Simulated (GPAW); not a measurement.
# KCl (Fm-3m): refractive index against wavelength

The refractive index of KCl (Fm-3m) below the direct gap (5.19 eV on the mesh) is read from one computed spectrum, n = √(Re ε).

It takes space group Fm-3m (No. 225, cubic). Conventional cell: a = 6.293 Å, b = 6.293 Å, c = 6.293 Å, α = 90.00°, β = 90.00°, γ = 90.00°. K on site a is surrounded by 6 Cl at 3.15 Å. Cl on site b is surrounded by 6 K at 3.15 Å.

Method: GPAW 26.7.0, PBE, RPA, k-mesh 10×10×10, local fields up to 50 eV, Lorentzian half width 0.15 eV.

Launch of the response step: `OMP_NUM_THREADS=1 python df.py`. The run took 1.9 min, its band step included, on 1 thread of Arm Neoverse V2, on a shared host.

| wavelength (nm) | photon energy E (eV) | n |
| --- | --- | --- |
| 850 | 1.459 | 1.4809 |
| 700 | 1.771 | 1.4853 |
| 633 | 1.959 | 1.4884 |
| 532 | 2.331 | 1.4957 |
| 450 | 2.755 | 1.5063 |
| 405 | 3.061 | 1.5157 |
| 365 | 3.397 | ? |

In the single-oscillator model n² − 1 = E₀E_d/(E₀² − E²), so 1/(n² − 1) = E₀/E_d − E²/(E₀E_d) is linear in E².

Working, on the rows shown:

| x = E² (eV²) | y = 1/(n² − 1) |
| --- | --- |
| 2.12762 | 0.838177 |
| 3.13716 | 0.829108 |
| 3.83641 | 0.822819 |
| 5.43137 | 0.80833 |
| 7.59115 | 0.78806 |
| 9.37179 | 0.770804 |

Means: x̄ = 5.2493, ȳ = 0.80955. Σ(x − x̄)(y − ȳ) = -0.3597, Σ(x − x̄)² = 38.71. Slope = -0.3597 / 38.71 = -0.009291; intercept = ȳ − slope · x̄ = 0.85832. Turned back into n, the line misses the rows shown by at most 0.00025.

Q: Predict the last column of the withheld row from the fit.

A: At x = 11.538 the line gives y = 0.75112, that is 1.5269. The run gave 1.5281, so the extrapolation is off by 0.0012, 3 % of the range in the table.

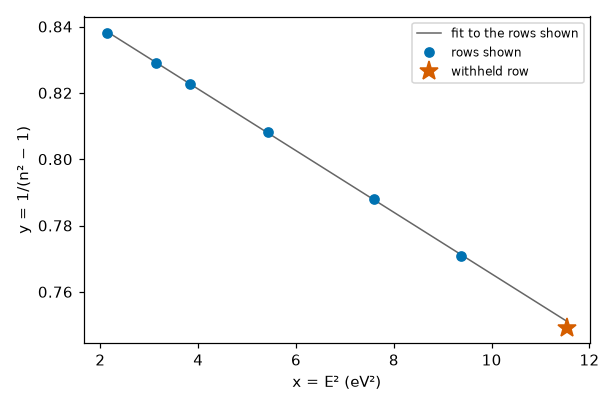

Refitted with all rows, the slope is -0.009447 and the intercept 0.85898. These give E₀ = √(intercept/−slope) = 9.54 eV and E_d = E₀/intercept = 11.1 eV; E₀ is 1.8 times the direct gap. The electronic limit at long wavelengths, without lattice vibrations, is n = √(1 + 1/intercept) = 1.471. Excitons are left out; PBE gaps are as a rule too small. The values come from a sum over the points of one k-mesh and carry its error, which grows as the direct gap shrinks.
